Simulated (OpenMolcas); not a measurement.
**Multiconfigurational calculation, with input and output: Cr⁴⁺**

Cr⁴⁺, among 2 point charges of −1.3 e at 1.81 Å, linear (D∞h), whose field is part of the energies. Computed at this level: state-averaged SS-CASPT2, IPEA shift 0.25, imaginary shift 0.1 hartree, closed shells 3s 3p correlated, active space 2 electrons in the shell 3d, basis ANO-RCC-VTZP, DKH2 scalar Hamiltonian, spin-orbit coupling by RASSI with atomic mean-field integrals (OpenMolcas).

## Input
```
&GATEWAY
Coord
1

Cr 0.0 0.0 0.0
Basis=ANO-RCC-VTZP
Group=XYZ
NoMove
AngMom=0.0 0.0 0.0
AMFI
XField
1 Angstrom 0
0.000000 0.000000 1.810000 -1.300000
&SEWARD
&RASSCF
FileOrb=start.orb
Symmetry=1
Spin=3
nActEl=2 0 0
Inactive=3 6
Ras2=5 0
CIRoot=10 10 1
SDav=10
CIMx=300
Iter=120 100
PrWF=0.3
OrbListing=Nothing
MaxOrb=0
>>> COPY $Project.JobIph JOB001
&RASSCF
FileOrb=start.orb
Symmetry=1
Spin=1
nActEl=2 0 0
Inactive=3 6
Ras2=5 0
CIRoot=15 15 1
SDav=15
CIMx=300
Iter=120 100
PrWF=0.3
OrbListing=Nothing
MaxOrb=0
>>> COPY $Project.JobIph JOB002
&RASSI
NrOfJobIphs=2 10 15
1 2 3 4 5 6 7 8 9 10
1 2 3 4 5 6 7 8 9 10 11 12 13 14 15
IphNames
JOB001
JOB002
EJob
SpinOrbit
DIPRint=1.0
SOCoupling=1000.0
Subsets=2
Property=9
'ANGMOM' 1 'ANGMOM' 2 'ANGMOM' 3 'MLTPL  1' 1 'MLTPL  1' 2 'MLTPL  1' 3
'AMFI' 1 'AMFI' 2 'AMFI' 3
SOProperty=3
'ANGMOM' 1 'ANGMOM' 2 'ANGMOM' 3
>>> COPY JOB001 $Project.JobIph
&CASPT2
Multistate=10 1 2 3 4 5 6 7 8 9 10
NoMult
Frozen=2 3
IPEA=0.25
Imaginary=0.1
MaxIter=60
WThr=0.0 0.3 0.05
PrWF=0.5
NoMix
>>> COPY JOB002 $Project.JobIph
&CASPT2
Multistate=15 1 2 3 4 5 6 7 8 9 10 11 12 13 14 15
NoMult
Frozen=2 3
IPEA=0.25
Imaginary=0.1
MaxIter=60
WThr=0.0 0.3 0.05
PrWF=0.5
NoMix
```

The file start.orb holds starting orbitals from an earlier step. A driver script formed the levels outside the program, from RASSI's spin-orbit matrix and the CASPT2 energies (for multi-state variants, the effective Hamiltonian), averaged over the components of each term or state. The log and the time are those of the CASPT2 step.

Hardware: 1 thread of Intel Xeon (Sapphire Rapids), 176 GiB of memory available, shared host.

Run as:
```bash
OMP_NUM_THREADS=1 MOLCAS_MEM=1689 MOLCAS_PROJECT=a pymolcas a.inp > a.log  # once for each step of the input, in one work folder
```

## Output (extracts)
```
--- CASPT2 ---
Orbital specifications:
      -----------------------

      Symmetry species                           1   2
                                                ag  au
      Frozen orbitals                            2   3
      Inactive orbitals                          1   3
      Active orbitals                            5   0
      Secondary orbitals                        22  23
      Deleted orbitals                           0   0
      Number of basis functions                 30  29
Type of calculation                        SS-CASPT2
      Fock operator                              state-specific
      IPEA shift                                 0.25
      Real shift                                 0.00
      Imaginary shift                            0.10
      The input orbitals will be transformed to quasi-canonical
Reference energy:       -1049.0610280836
      E2 (Non-variational):      -0.3026057572
      Shift correction:          -0.0000646600
      E2 (Variational):          -0.3026704171
      Total energy:           -1049.3636985008
      Residual norm:              0.0000002547
      Reference weight:           0.96092
      Contributions to the CASPT2 correlation energy
      Active & Virtual Only:         -0.0057995220
      One Inactive Excited:          -0.1113321553
      Two Inactive Excited:          -0.1854740798
Reference energy:       -1049.0610280836
      E2 (Non-variational):      -0.3026057575
      Shift correction:          -0.0000646600
      E2 (Variational):          -0.3026704175
      Total energy:           -1049.3636985011
      Residual norm:              0.0000002547
      Reference weight:           0.96092
      Contributions to the CASPT2 correlation energy
      Active & Virtual Only:         -0.0057995220
      One Inactive Excited:          -0.1113321556
      Two Inactive Excited:          -0.1854740798
::    CASPT2 Root  1     Total energy:  -1049.36369850
::    CASPT2 Root  2     Total energy:  -1049.36369850
::    CASPT2 Root  3     Total energy:  -1049.35695754
::    CASPT2 Root  4     Total energy:  -1049.35164923
::    CASPT2 Root  5     Total energy:  -1049.35164924
::    CASPT2 Root  6     Total energy:  -1049.34264678
::    CASPT2 Root  7     Total energy:  -1049.34264686
::    CASPT2 Root  8     Total energy:  -1049.29837350
::    CASPT2 Root  9     Total energy:  -1049.25642839
::    CASPT2 Root 10     Total energy:  -1049.25642839
--- CASPT2 ---
Orbital specifications:
      -----------------------

      Symmetry species                           1   2
                                                ag  au
      Frozen orbitals                            2   3
      Inactive orbitals                          1   3
      Active orbitals                            5   0
      Secondary orbitals                        22  23
      Deleted orbitals                           0   0
      Number of basis functions                 30  29
Type of calculation                        SS-CASPT2
      Fock operator                              state-specific
      IPEA shift                                 0.25
      Real shift                                 0.00
      Imaginary shift                            0.10
      The input orbitals will be transformed to quasi-canonical
Reference energy:       -1048.9931055925
      E2 (Non-variational):      -0.3155186686
      Shift correction:          -0.0000722301
      E2 (Variational):          -0.3155908987
      Total energy:           -1049.3086964912
      Residual norm:              0.0000002190
      Reference weight:           0.95817
      Contributions to the CASPT2 correlation energy
      Active & Virtual Only:         -0.0141486479
      One Inactive Excited:          -0.1078547737
      Two Inactive Excited:          -0.1935152469
Reference energy:       -1048.9857897082
      E2 (Non-variational):      -0.3159302895
      Shift correction:          -0.0000729876
      E2 (Variational):          -0.3160032771
      Total energy:           -1049.3017929852
      Residual norm:              0.0000001845
      Reference weight:           0.95799
      Contributions to the CASPT2 correlation energy
      Active & Virtual Only:         -0.0136024264
      One Inactive Excited:          -0.1094207562
      Two Inactive Excited:          -0.1929071068
::    CASPT2 Root  1     Total energy:  -1049.30869649
::    CASPT2 Root  2     Total energy:  -1049.30179299
::    CASPT2 Root  3     Total energy:  -1049.30179298
::    CASPT2 Root  4     Total energy:  -1049.28818168
::    CASPT2 Root  5     Total energy:  -1049.28818181
::    CASPT2 Root  6     Total energy:  -1049.28559418
::    CASPT2 Root  7     Total energy:  -1049.28554795
::    CASPT2 Root  8     Total energy:  -1049.26415090
::    CASPT2 Root  9     Total energy:  -1049.26407494
::    CASPT2 Root 10     Total energy:  -1049.23846826
::    CASPT2 Root 11     Total energy:  -1049.23854439
::    CASPT2 Root 12     Total energy:  -1049.21688780
::    CASPT2 Root 13     Total energy:  -1049.21688782
::    CASPT2 Root 14     Total energy:  -1049.21194449
::    CASPT2 Root 15     Total energy:  -1049.10659723
```

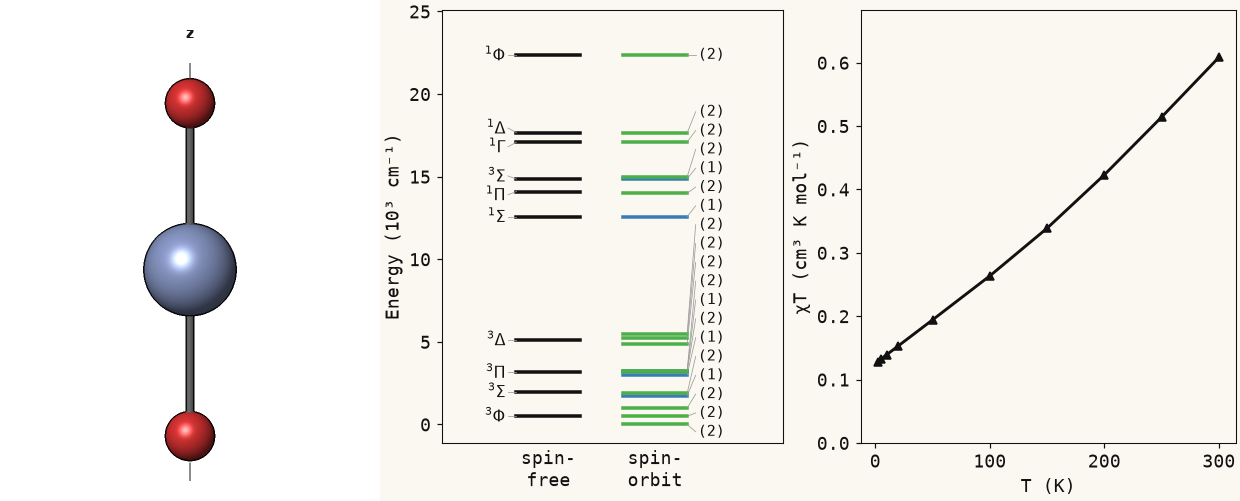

*Cr⁴⁺ (3d²) among 2 point charges of −1.3 e at 1.81 Å, arranged as: linear (D∞h), with its levels and susceptibility. Labels give the representation in O, Td, D4 or D3 as the site allows (double group for half-integer spin) where it could be assigned and, in brackets, the degeneracy; spin-free states, where drawn, share the zero of the spin-orbit levels. Powder susceptibility by Van Vleck's formula.*

The ground level is doubly degenerate, 100 % from states of spin multiplicity 3. Its principal g values are 0.00, 0.00 and 2.00, easy-axis. The next level lies at 493 cm⁻¹. The lowest spin-free state is ³Φ, from the free-ion F term; of the same spin there follow at 1,480 cm⁻¹ (³Σ), 2,640 cm⁻¹ (³Π) and 4,620 cm⁻¹ (³Δ) above it. χT is 0.128 cm³ K mol⁻¹ at 2 K and 0.608 at 300 K, an effective moment of 2.21 μB.

## Key numbers

- outcome: converged
- energy of the lowest spin-free term: −1049.36370 hartree
- energy of the lowest spin-orbit level: −1049.36602 hartree
- CASPT2 correlation energy: −0.3027 hartree
- largest spread among components of a term: 16.7 cm⁻¹
- lowest reference weight: 0.953
- wall time: 4.8 s

## Remarks

To bear in mind: point charges lack covalency, field too small at true ligand charges.
